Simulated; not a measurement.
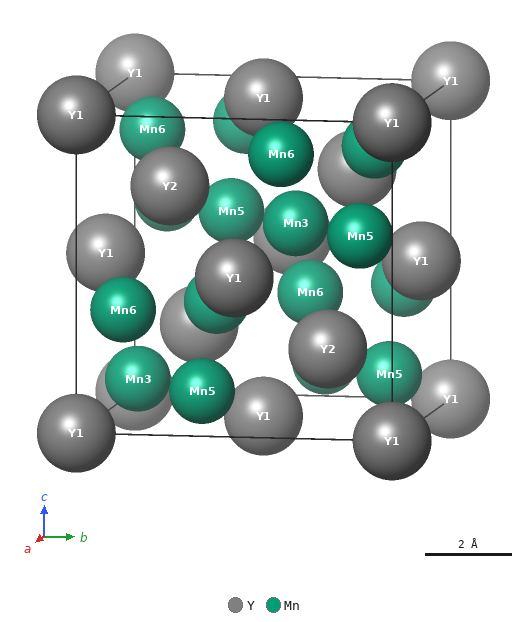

**Figure 1.** The structure (spheres-only view of the cell 4 times as large as that of the calculation, set on its symmetry axes, seen slightly off an axis; atoms are numbered from 1 in the order of the input). An atom can appear more than once, as a periodic image.

# Single-point calculation of YMn₂

The run: single-point calculation of YMn₂ (6 atoms in the cell). Method and program: DFT PBE, scalar-relativistic, plane waves, PAW, spin-polarised.

The structure derives from an entry of the Crystallography Open Database. Figures and captions count atoms from 1; the log counts them from 0 in places.

### Input file
```yaml
crystal:
  lattice:
    - [0.0, 3.7445204943, 3.7445204943]
    - [3.7445204943, 0.0, 3.7445204943]
    - [3.7445204943, 3.7445204943, 0.0]
  atoms:
    - { symbol: "Y", position: [0.0, 0.0, 0.0] }
    - { symbol: "Y", position: [0.25, 0.25, 0.25] }
    - { symbol: Mn, position: [0.625, 0.625, 0.625], spin: 2.89 }
    - { symbol: Mn, position: [0.125, 0.625, 0.625], spin: 2.89 }
    - { symbol: Mn, position: [0.625, 0.625, 0.125], spin: 2.89 }
    - { symbol: Mn, position: [0.625, 0.125, 0.625], spin: -3.32 }
basis:
  ecutwfc: 420
  ecutrho_ratio: 4
kpoints:
  mp_grid: { grid: [10, 10, 10] }
hamiltonian:
  xc: pbe
scf:
  occupations: { method: gaussian, width: 0.05 }
output:
  forces: true
  stress: true
  eigenvalues: true
  populations: true
magnetization:
  spin_polarized: true
```

Launch command:
```bash
dft run input.yaml --threads 8 --pin off --max-ram 22528MiB --backend cpu --events-out ev --progress --plain --runs-dir out
```

### Log
```
Engine: dft, x86_64-unknown-linux-gnu
Pseudopotentials: kind: paw
Pseudopotential: Y, paw, valence charge 11, recommended cutoff 420 eV (normal), Y.paw
Pseudopotential: Mn, paw, valence charge 15, recommended cutoff 420 eV (normal), Mn.paw
Functional definition: PBE
  parameter kappa = 0.804
  parameter beta = 0.06672455060314922
  exchange = pbe_x(kappa = kappa, mu = beta*pi^2/3)
  correlation = pbe_c(beta = beta)
Crystal: 6 atoms, lattice volume = 105.007 Å³
Basis set: ecut = 420 eV, 2085 PW (Γ), exchange–correlation on 72×72×72 points (8 copies of the dense FFT grid, shifted against one another)
Bands: 57, of which v1, the nominal top of the filled ones, is band 41 counted from 1 (40 counted from 0)
Symmetry: 12 space group operations
Space group: R-3m (ITA 166), of the structure as read, at distance tolerance 4.7e-5 Å
Magnetic group: BNS 166.97 (UNI 1327), of the structure as read, at distance tolerance 4.7e-5 Å
k-points: 116 of 1000
Non-local potential: Y, projectors of the file, l = 0: 3, l = 1: 2, l = 2: 2, l = 3: 1
Non-local potential: Mn, projectors of the file, l = 0: 3, l = 1: 2, l = 2: 3, l = 3: 1
PAW form: soft (Blöchl's): semilocal exchange-correlation on the pseudo side does not see the compensation charge
PAW one-centre angular grid: Y, 590 points (default); XC on 64 Gauss nodes
PAW one-centre angular grid: Mn, 590 points (default); XC on 64 Gauss nodes
Initial density: superposition of atomic densities (chi_scale 0.1, normalization cell)
Starting moments: Σ|m| = 11.99 μB on 4 of 6 sites
Initial wavefunctions: pseudopotential atomic-orbital guess
Functional: x = pbe(κ = 0.804, μ = 0.2195149727645171), c = pbe(β = 0.06672455060314922)
SCF iter   1: F=—  HF=-23293.492158 eV  |F-HF|=—  |Δ(HF+E_count)|=         —  Δρ=8.87e-2 (↑8.87e-2 ↓6.13e-2)  dr2=4.88e0  dr2_m=4.18e0  M=2.811 μB ∫|m|=8.306 μB  β_m=0.30  ethr=3.10e-3  ⟨swp⟩=5.2  Hψ=40580  notcnv=0  defer=88
Mixer restart at iter 1: flushing history
preconditioner: auto → Kerker (q_TF=auto, 2.618 Å⁻¹)  [metal: Δε(μ)=0.002 eV  Ē_g=9.406 eV  σ=0.050 eV  W_gap=0.02  n_scr=26 (ndim 8)  ℏωp=24.6 eV  f_vac=0.000  D(μ)=8.45/eV (n_scr^D=112)]
spin=Collinear: Kerker preconditioning applied to the charge; magnetization (m = ρ↑ − ρ↓) channel mixes plain (no charge-response kernel on spin).
SCF iter   2: F=—  HF=-23290.389069 eV  |F-HF|=—  |Δ(HF+E_count)|=    3.10e0  Δρ=1.58e-2 (↑1.39e-2 ↓1.58e-2)  dr2=1.13e0  dr2_m=8.22e-2  M=4.086 μB ∫|m|=10.602 μB  β_m=0.31  ethr=3.10e-3  ⟨swp⟩=2.6  Hψ=21098  notcnv=0  defer=1832
SCF iter   3: F=—  HF=-23290.982394 eV  |F-HF|=—  |Δ(HF+E_count)|=   5.93e-1  Δρ=1.24e-2 (↑1.24e-2 ↓1.21e-2)  dr2=1.12e0  dr2_m=3.94e-2  M=4.105 μB ∫|m|=10.726 μB  β_m=0.65  ethr=1.38e-3  ⟨swp⟩=2.0  Hψ=14959  notcnv=0  defer=1832
SCF iter   4: F=—  HF=-23292.098670 eV  |F-HF|=—  |Δ(HF+E_count)|=    1.12e0  Δρ=5.25e-3 (↑4.94e-3 ↓5.25e-3)  dr2=2.49e-1  dr2_m=5.74e-3  M=3.916 μB ∫|m|=10.654 μB  β_m=0.79  ethr=1.36e-3  ⟨swp⟩=3.0  Hψ=20752  notcnv=0  defer=1832
SCF iter   5: F=—  HF=-23292.017730 eV  |F-HF|=—  |Δ(HF+E_count)|=   8.09e-2  Δρ=7.38e-3 (↑4.89e-3 ↓7.38e-3)  dr2=1.12e-1  dr2_m=6.14e-3  M=3.837 μB ∫|m|=10.723 μB  β_m=0.66  ethr=3.04e-4  ⟨swp⟩=2.8  Hψ=25474  notcnv=0  defer=2081
SCF iter   6: F=—  HF=-23292.036238 eV  |F-HF|=—  |Δ(HF+E_count)|=   1.85e-2  Δρ=2.32e-3 (↑1.32e-3 ↓2.32e-3)  dr2=7.11e-3  dr2_m=9.27e-4  M=3.870 μB ∫|m|=10.742 μB  β_m=0.83  ethr=1.36e-4  ⟨swp⟩=2.6  Hψ=23047  notcnv=0  defer=2081
SCF iter   7: F=—  HF=-23292.045465 eV  |F-HF|=—  |Δ(HF+E_count)|=   9.23e-3  Δρ=1.43e-3 (↑6.64e-4 ↓1.43e-3)  dr2=3.53e-3  dr2_m=4.06e-4  M=3.857 μB ∫|m|=10.805 μB  β_m=0.84  ethr=8.67e-6  ⟨swp⟩=2.1  Hψ=23279  notcnv=0  defer=2030
SCF iter   8: F=—  HF=-23292.047030 eV  |F-HF|=—  |Δ(HF+E_count)|=   1.57e-3  Δρ=1.82e-3 (↑1.82e-3 ↓9.17e-4)  dr2=2.95e-3  dr2_m=1.25e-3  M=3.877 μB ∫|m|=10.870 μB  β_m=0.92  ethr=4.30e-6  ⟨swp⟩=2.0  Hψ=22833  notcnv=0  defer=2032
SCF iter   9: F=—  HF=-23292.046779 eV  |F-HF|=—  |Δ(HF+E_count)|=   2.51e-4  Δρ=1.03e-3 (↑1.03e-3 ↓5.79e-4)  dr2=4.26e-4  dr2_m=5.63e-4  M=3.866 μB ∫|m|=10.864 μB  β_m=0.94  ethr=3.60e-6  ⟨swp⟩=1.6  Hψ=13783  notcnv=0  defer=2032
SCF iter  10: F=—  HF=-23292.046704 eV  |F-HF|=—  |Δ(HF+E_count)|=   7.56e-5  Δρ=3.05e-4 (↑3.05e-4 ↓9.86e-5)  dr2=1.07e-4  dr2_m=2.92e-5  M=3.863 μB ∫|m|=10.877 μB  β_m=0.97  ethr=5.20e-7  ⟨swp⟩=1.6  Hψ=15235  notcnv=0  defer=2032
SCF iter  11: F=—  HF=-23292.046693 eV  |F-HF|=—  |Δ(HF+E_count)|=   1.08e-5  Δρ=6.04e-5 (↑3.52e-5 ↓6.04e-5)  dr2=7.91e-6  dr2_m=7.64e-7  M=3.863 μB ∫|m|=10.875 μB  β_m=0.99  ethr=1.31e-7  ⟨swp⟩=2.0  Hψ=16262  notcnv=0  defer=2029
SCF iter  12: F=—  HF=-23292.046693 eV  |F-HF|=—  |Δ(HF+E_count)|=   1.00e-7  Δρ=4.99e-6 (↑3.93e-6 ↓4.99e-6)  dr2=9.03e-8  dr2_m=8.37e-9  M=3.864 μB ∫|m|=10.875 μB  β_m=0.99  ethr=9.65e-9  ⟨swp⟩=2.0  Hψ=16590  notcnv=0  defer=2029
SCF iter  13: F=—  HF=-23292.046693 eV  |F-HF|=—  |Δ(HF+E_count)|=   6.65e-8  Δρ=9.85e-6 (↑9.85e-6 ↓3.62e-6)  dr2=1.68e-7  dr2_m=1.65e-8  M=3.864 μB ∫|m|=10.875 μB  β_m=0.99  ethr=1.10e-10  ⟨swp⟩=2.0  Hψ=17186  notcnv=0  defer=2029
SCF iter  14: F=—  HF=-23292.046693 eV  |F-HF|=—  |Δ(HF+E_count)|=   2.58e-8  Δρ=4.79e-6 (↑4.79e-6 ↓1.61e-6)  dr2=3.52e-8  dr2_m=4.68e-9  M=3.864 μB ∫|m|=10.875 μB  β_m=1.00  ethr=1.10e-10  ⟨swp⟩=2.0  Hψ=19546  notcnv=0  defer=2029
SCF iter  15: F=-23292.046693 eV  HF=-23292.046693 eV  |F-HF|=1.30e-9  |Δ(HF+E_count)|=   1.39e-9  Δρ=7.82e-7 (↑7.82e-7 ↓5.37e-7)  dr2=1.58e-9  dr2_m=7.85e-11  M=3.864 μB ∫|m|=10.875 μB  ethr=4.29e-11  ⟨swp⟩=8.4  Hψ=52793  notcnv=0
SCF 1 converged in 15 iterations: F = -23292.046693 eV  dr2 = 1.58e-9
  greatest PAW one-centre occupation: 1.000 electrons in one spin orbital (limit 2), on the Mn atom at site 4 (counted from 0), in its partial waves of l = 1
```

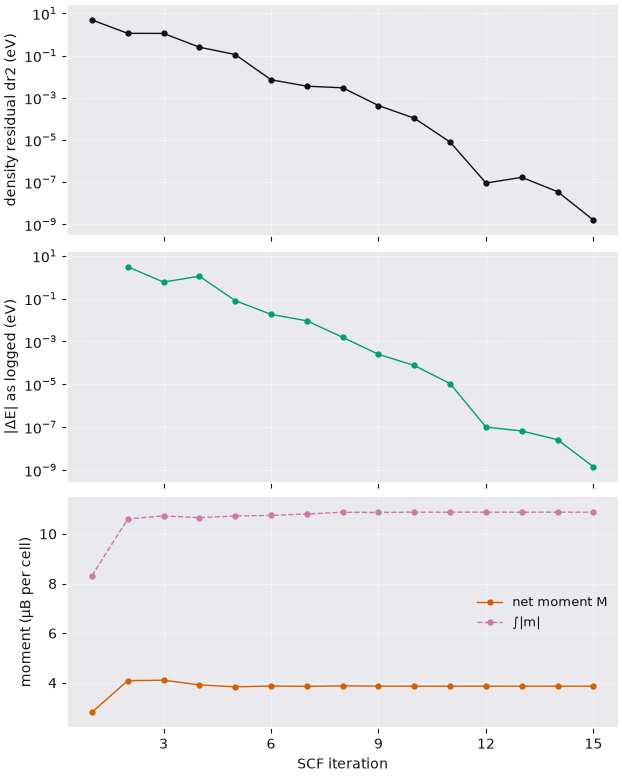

**Figure 2.** Convergence of the self-consistent field: density residual dr2, size of the energy change and magnetic moment against the SCF iteration. The residual falls almost steadily, with no more than small rises. The net moment goes from 2.8 to 3.9 μB per cell.

```
SCF converged after 15 iterations
Magnetization: 3.8638 μB (42.9319 up, 39.0681 down)
Absolute magnetization: 10.8750 μB (∫|ρ↑−ρ↓|, with the PAW one-centre terms)
Spin contamination: 2.7734 ħ² per cell (⟨S²⟩ above its minimum at these occupations)
Per-site moments (μB) at R_I (Å): [(-0.1618088132536065, 1.280726854624515), (-0.16180881325360658, 1.280726854624515), (2.3529020493271737, 1.0922075314472572), (2.352902049327172, 1.0922075314472572), (2.352902049327169, 1.0922075314472572), (-2.7319141485190257, 1.0922075314472572)]
Free energy (F): -23292.046693 eV
Harris-Foulkes:  -23292.046693 eV  (|F-HF|=1.30e-9)
Internal energy: -23292.036804 eV  (E = F + TS)
E sigma→0 (E₀):  -23292.041749 eV
Entropy (-TS):   -0.009889 eV (-1.648 meV/atom)
Fermi energy:    14.013660 eV
--- Per-component energies (eV) ---
  E_band       = -1115.029163
  E_kinetic    = 1829.977641
  E_local      = -9646.583571  (includes V_loc(G=0)·N_el)
  E_nonlocal   = 1068.878052
  E_hartree    = 3957.916252
  E_xc         = -802.608564
  E_vxc        = -981.794789  (∫ρ·V_xc dr)
  E_paw        = -10850.858136  (= ΣΔE_a)
  E_vpaw       = -1301.336860  (= ΣTr[D̂ρ^β])
  E_aug_tail   = -0.000033  (compensation charges beyond the density's cutoff)
  E_ewald      = -8848.758445
  E_smearing   = -0.009889  (= −TS)
  E_closure    = -0.000000  (closes the sum)
  Σ components = -23292.046693   (vs F -23292.046693, Δ=0.00e0)
--- Forces (eV/Å), atoms counted from 1 ---
  atom   1  Y     -0.03710479     0.03710479    -0.03710479
  atom   2  Y      0.03710479    -0.03710479     0.03710479
  atom   3  Mn     0.00000000     0.00000000     0.00000000
  atom   4  Mn     0.00000000     0.00000000     0.00000000
  atom   5  Mn     0.00000000     0.00000000    -0.00000000
  atom   6  Mn     0.00000000    -0.00000000     0.00000000
  max |Σ_I F_I| component: 6.94e-18 eV/Å
--- Stress (GPa, compression-positive) ---
       -2.494285       2.209817      -2.209817
        2.209817      -2.494285       2.209817
       -2.209817       2.209817      -2.494285
  P = ⅓ Tr σ = -2.4943 GPa (-24.943 kbar)
--- Band table (eV; the first three rows and the last of 232) ---
  k-point 0 ↑: bands = ["-65.9704", "-65.9373", "-65.9373", "-63.7254", "-34.8537", "-34.8132", "-34.8132", "-34.7280", "-34.7280", "-34.7133", "-34.6123", "-34.4641", "-34.4641", "-32.5259", "-32.4823", "-32.4823", "-27.7159", "-27.5679", "-7.9518", "-7.9518", "-7.8794", "-7.5655", "-7.5655", "-7.5086", "7.5550", "10.5184", "10.8631", "11.0745", "11.0745", "11.6450", "11.7920", "11.7920", "12.0643", "12.0643", "13.2215", "13.3211", "13.3211", "13.3599", "13.3599", "13.6067", "13.6067", "14.2126", "14.2710", "14.2710", "14.5723", "14.7445", "14.8831", "14.8831", "15.0450", "15.4226", "15.4226", "16.5324", "16.5324", "16.7293", "19.7234", "19.7234", "21.1986"]
  k-point 1 ↑: bands = ["-65.9697", "-65.9380", "-65.9373", "-63.7254", "-34.8525", "-34.8137", "-34.8131", "-34.7275", "-34.7250", "-34.7084", "-34.6145", "-34.4699", "-34.4650", "-32.5263", "-32.4825", "-32.4823", "-27.7130", "-27.5706", "-7.9562", "-7.9511", "-7.8843", "-7.5663", "-7.5608", "-7.5051", "7.6574", "10.5538", "10.8819", "11.0906", "11.0952", "11.6447", "11.7565", "11.8124", "12.0680", "12.0681", "13.1076", "13.2008", "13.2413", "13.2458", "13.3473", "13.6221", "13.7624", "14.1115", "14.1738", "14.2514", "14.6001", "14.7187", "14.8385", "14.9465", "14.9829", "15.4443", "15.5685", "16.4882", "16.6478", "16.8255", "19.6467", "19.6624", "21.3584"]
  k-point 2 ↑: bands = ["-65.9676", "-65.9400", "-65.9373", "-63.7254", "-34.8492", "-34.8154", "-34.8130", "-34.7269", "-34.7163", "-34.6931", "-34.6209", "-34.4869", "-34.4675", "-32.5271", "-32.4831", "-32.4824", "-27.7051", "-27.5784", "-7.9673", "-7.9508", "-7.8971", "-7.5673", "-7.5488", "-7.4951", "7.9543", "10.6272", "10.9384", "11.1371", "11.1554", "11.5694", "11.7325", "11.8740", "12.0882", "12.0893", "12.9228", "12.9423", "13.0046", "13.0811", "13.3354", "13.4364", "13.6353", "13.7067", "14.3807", "14.4003", "14.4336", "14.8246", "14.8686", "15.0767", "15.1213", "15.5083", "15.7125", "16.3877", "16.5767", "17.2390", "19.4706", "19.5257", "20.6863"]
  k-point 115 ↓: bands = ["-66.6151", "-63.4116", "-63.4070", "-63.3914", "-35.3421", "-35.3406", "-35.3395", "-32.3123", "-32.2860", "-32.2254", "-32.1943", "-32.1858", "-32.1726", "-32.1352", "-32.1172", "-32.0936", "-27.7388", "-27.7159", "-8.1483", "-8.1319", "-7.8987", "-7.8108", "-7.5716", "-7.5569", "9.9109", "10.5806", "10.9575", "11.2230", "11.5250", "11.7077", "11.7231", "12.3545", "12.3998", "12.8268", "13.2136", "13.3399", "13.5538", "13.8625", "14.1077", "14.1534", "14.2745", "14.4096", "14.5451", "14.9430", "15.0552", "15.7253", "15.8617", "15.9685", "16.5526", "16.5713", "16.7559", "16.8120", "17.5604", "17.7617", "18.5332", "18.8577", "19.0304"]
--- Löwdin populations: 6 sites ---
  site symbol       q [e]    m [muB]
     0      Y     11.2138    -0.3612
     1      Y     11.2138    -0.3612
     2     Mn     14.7210     2.5211
     3     Mn     14.7210     2.5211
     4     Mn     14.7210     2.5211
     5     Mn     14.6344    -2.9085
  spilling = 0.009452 (of n_electrons = 82.000000)
```

### File populations.tsv
```
# site	symbol	l	j	q_up	q_dn
# orbitals = lowdin
# n_electrons = 82.000000
# spilling = 0.009452
0	Y	0_4S	-	0.977980	0.978260
0	Y	0_5S	-	0.382311	0.433541
0	Y	1_4P	-	2.982518	2.982087
0	Y	2_4D	-	1.083534	1.393618
1	Y	0_4S	-	0.977980	0.978260
1	Y	0_5S	-	0.382311	0.433541
1	Y	1_4P	-	2.982518	2.982087
1	Y	2_4D	-	1.083534	1.393618
2	Mn	0_3S	-	0.998756	0.998899
2	Mn	0_4S	-	0.425341	0.410884
2	Mn	1_3P	-	2.996682	2.996615
2	Mn	2_3D	-	4.200248	1.693536
3	Mn	0_3S	-	0.998756	0.998899
3	Mn	0_4S	-	0.425341	0.410884
3	Mn	1_3P	-	2.996682	2.996615
3	Mn	2_3D	-	4.200248	1.693536
4	Mn	0_3S	-	0.998756	0.998899
4	Mn	0_4S	-	0.425341	0.410884
4	Mn	1_3P	-	2.996682	2.996615
4	Mn	2_3D	-	4.200248	1.693536
5	Mn	0_3S	-	0.998864	0.998717
5	Mn	0_4S	-	0.410930	0.452734
5	Mn	1_3P	-	2.996085	2.997524
5	Mn	2_3D	-	1.457055	4.322453
```

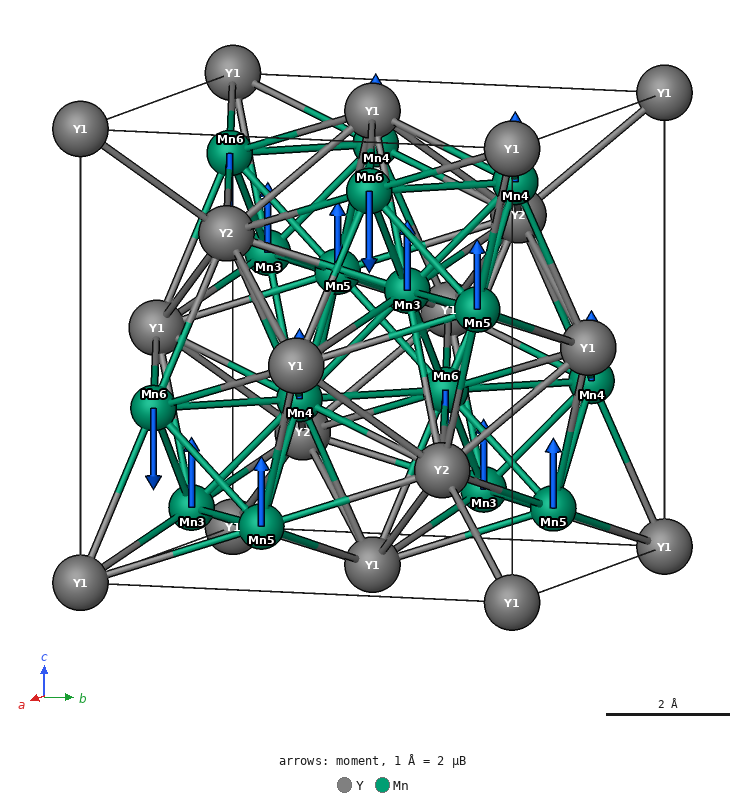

**Figure 3.** Magnetic moments of the sites as blue arrows (ball-and-stick view of the cell 4 times as large as that of the calculation, set on its symmetry axes, seen slightly off an axis; atoms are numbered from 1 in the order of the input); small moments hardly show. The run is collinear, so the axis drawn is arbitrary. Site moments: Mn6 (−2.73 μB); Mn3, Mn4, Mn5 (2.35 μB); Y1, Y2 (−0.16 μB). They are counted near the atoms and needn't add up to the moment of the cell.

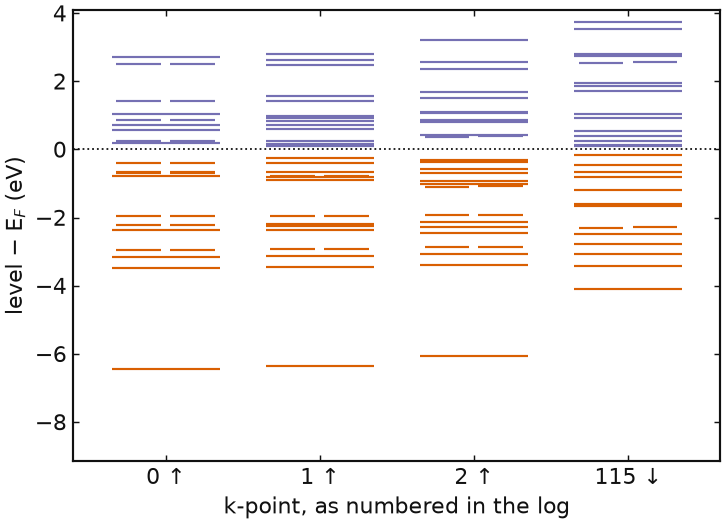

**Figure 4.** Kohn–Sham levels near the Fermi level (dotted) at the few k-points that the log prints; levels within 0.02 eV of each other stand side by side. The system is metallic on the full mesh.

### Summary

- outcome: converged
- space group (tolerance 0.01 Å): Fd-3m (227)
- electrons treated: 82
- free energy: −23292.0467 eV
- Fermi energy: 14.014 eV
- gap on the k-point mesh: none (metallic)
- net moment of the cell: 3.86 μB
- integrated absolute moment: 10.88 μB
- pressure: −2.49 GPa
- largest force (length of the vector): 0.064 eV/Å
- hardware: 8 threads of Intel Xeon (Granite Rapids), 32 GiB of memory available, shared host
- wall time: 10 s (CPU time 74 s)
- peak memory: 1.4 GiB
